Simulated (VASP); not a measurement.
**Energy of GdO along an even scaling of the cell**

System: GdO (F-43m, 2 atoms in the cell).
Method: Kohn-Sham DFT of a periodic cell, PBE, VASP PAW PBE potentials, recommended, spin-polarised (VASP 6.6.1).

The 7 runs differ only in the geometry, by an even scaling of the cell at fixed fractional positions. The structure derives from an entry of the Crystallography Open Database.

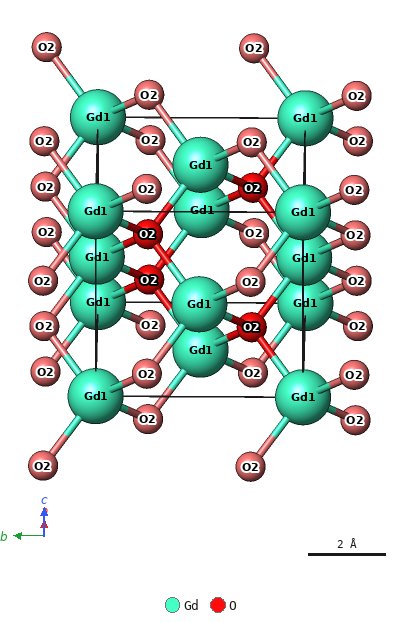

Figure 1. The structure of run 4 (ball-and-stick view of the cell 4 times as large as that of the calculation, set on its symmetry axes, seen at an oblique angle; neighbours outside the cell are drawn fainter; atoms are numbered from 1 in the order of the input).

### INCAR of run 4
```
  ALGO = Normal
  EDIFF = 1E-7
  ENCUT = 520
  GGA = PE
  ISIF = 2
  ISMEAR = -1
  ISPIN = 2
  LASPH = T
  LCHARG = F
  LMAXMIX = 6
  LORBIT = 11
  LREAL = F
  LWAVE = F
  MAGMOM = 7 0
  NBANDS = 23
  NELM = 100
  PREC = Accurate
  SIGMA = 0.05
```

### KPOINTS of run 4
```
k-points
0
Gamma
  9 9 9
```

### POSCAR of run 4
```
GdO
1.0
    0.0000000000      2.7000000000      2.7000000000
    2.7000000000      0.0000000000      2.7000000000
    2.7000000000      2.7000000000      0.0000000000
Gd O
1 1
Direct
    0.0000000000      0.0000000000      0.0000000000
    0.7500000000      0.7500000000      0.7500000000
```

Command:
```bash
cat potpaw_PBE.64/Gd/POTCAR potpaw_PBE.64/O/POTCAR > POTCAR
mpirun -np 1 vasp_std > vasp.out
```

Run 6 has the same physical settings and fractional positions; its lattice vectors (Å) are:
```
   0.000000    2.735530    2.735530
   2.735530    0.000000    2.735530
   2.735530    2.735530    0.000000
```

### Results, with one run withheld

```tsv
run	volume per atom (Å³)	free energy per atom, from the lowest run given (meV)	pressure (GPa)
1	18.502	19.99	6.00
2	18.896	7.87	3.56
3	19.289	1.36	1.40
4	19.683	0.00	−0.57
5	20.077	3.22	−2.34
6	20.470	?	?
7	20.864	21.70	−5.39
```

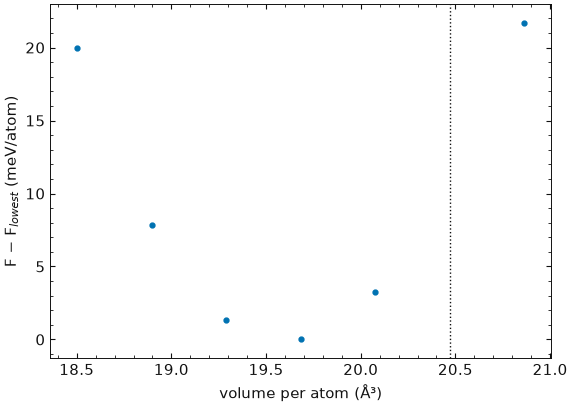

Figure 2. Free energy per atom of the runs given; the dotted line marks run 6.

Estimate the energy of run 6 from the others.

A cubic polynomial in V^(−2/3) (the Birch–Murnaghan form), fitted to the 6 runs given, misses them by at most 0.02 meV per atom. With x = V^(−2/3) − 0.13791 Å⁻², it reads F = −0.031228 + 474.25 x + 6.9254e+05 x² + 2.8211e+05 x³ (meV per atom). At run 6 it gives 10.57 meV per atom, and the run itself gives 10.58. The slope of the fit gives a pressure −dF/dV of −3.79 GPa there, and the run prints −3.94 GPa. The two needn't agree exactly: the fit is approximate, and the printed stress is taken on a finite basis. The fit has its minimum at 19.599 Å³ per atom, where V d²F/dV² gives 95.2 GPa: the bulk modulus at this level, since symmetry fixes the shape and the positions.

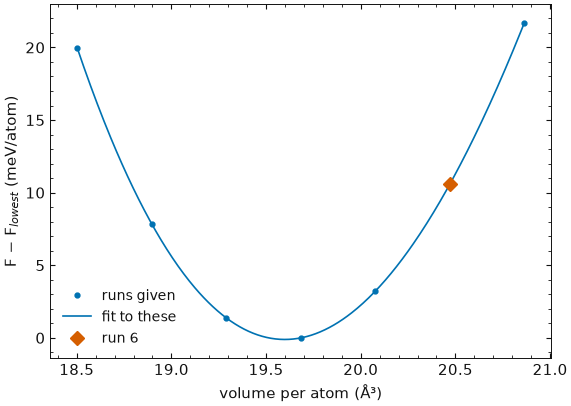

Figure 3. The fit and the withheld run.

### OSZICAR and lines of OUTCAR (run 6)
```
N       E                     dE             d eps       ncg     rms          rms(c)
DAV:   1     0.155913457226E+03    0.15591E+03   -0.87532E+03  4587   0.536E+03
DAV:   2     0.663694484575E+00   -0.15525E+03   -0.13392E+03  4502   0.471E+02
DAV:   3    -0.198447005664E+02   -0.20508E+02   -0.20009E+02  4650   0.120E+02
DAV:   4    -0.222221984044E+02   -0.23775E+01   -0.23567E+01  6001   0.277E+01
DAV:   5    -0.223063997749E+02   -0.84201E-01   -0.84020E-01  5003   0.650E+00    0.402E+01
DAV:   6    -0.257606196331E+02   -0.34542E+01   -0.21832E+01  5336   0.136E+02    0.853E+01
DAV:   7    -0.220078867539E+02    0.37527E+01   -0.49668E+00  5459   0.761E+01    0.319E+01
DAV:   8    -0.220740949095E+02   -0.66208E-01   -0.71625E-01  5777   0.168E+01    0.213E+01
DAV:   9    -0.221032184905E+02   -0.29124E-01   -0.12811E-01  5192   0.729E+00    0.919E+00
DAV:  10    -0.220321382140E+02    0.71080E-01   -0.13500E+00  4301   0.487E+01    0.823E+00
DAV:  11    -0.220611509912E+02   -0.29013E-01   -0.93669E-02  5322   0.133E+01    0.705E+00
DAV:  12    -0.220464156696E+02    0.14735E-01   -0.53141E-02  4519   0.888E+00    0.422E+00
DAV:  13    -0.220344074599E+02    0.12008E-01   -0.48064E-02  4950   0.977E+00    0.108E+00
DAV:  14    -0.220356139311E+02   -0.12065E-02   -0.99692E-03  5772   0.341E+00    0.128E+00
DAV:  15    -0.220356349789E+02   -0.21048E-04   -0.50236E-03  5334   0.330E+00    0.385E-01
DAV:  16    -0.220357136643E+02   -0.78685E-04   -0.52843E-04  5644   0.266E-01    0.302E-01
DAV:  17    -0.220356720418E+02    0.41623E-04   -0.14652E-04  4655   0.568E-01    0.221E-01
DAV:  18    -0.220356785132E+02   -0.64714E-05   -0.38179E-04  4865   0.941E-01    0.932E-02
DAV:  19    -0.220356666702E+02    0.11843E-04   -0.84845E-05  5442   0.415E-01    0.264E-02
DAV:  20    -0.220356679992E+02   -0.13291E-05   -0.81282E-06  5810   0.721E-02    0.177E-02
DAV:  21    -0.220356682596E+02   -0.26036E-06   -0.19932E-06  5281   0.123E-02    0.194E-02
DAV:  22    -0.220356679548E+02    0.30480E-06   -0.64717E-07  3990   0.419E-02    0.704E-03
DAV:  23    -0.220356678985E+02    0.56323E-07   -0.48144E-07  3611   0.292E-02
   1 F= -.22035668E+02 E0= -.22026889E+02  d E =-.175580E-01  mag=     7.5584
[... from OUTCAR:]
  free energy    TOTEN  =       -22.03566790 eV
  energy without entropy =      -22.01810995  energy(sigma->0) =      -22.02688892
 E-fermi :   3.8225     XC(G=0):  -9.8981     alpha+bet : -9.5333
  free  energy   TOTEN  =       -22.0356678985 eV
  energy  without entropy=      -22.0181099471  energy(sigma->0) =      -22.02688892
```

Wall-clock times with 2 atoms in the input: PBE equation of state (6 runs), 91 s to 3.5 min each; PBE single point, 3.1 min. They ran on one MPI rank of Intel Xeon Platinum 8488C (Sapphire Rapids). Each time covers all that its run computed. The hosts were shared with other jobs, which can slow a run.
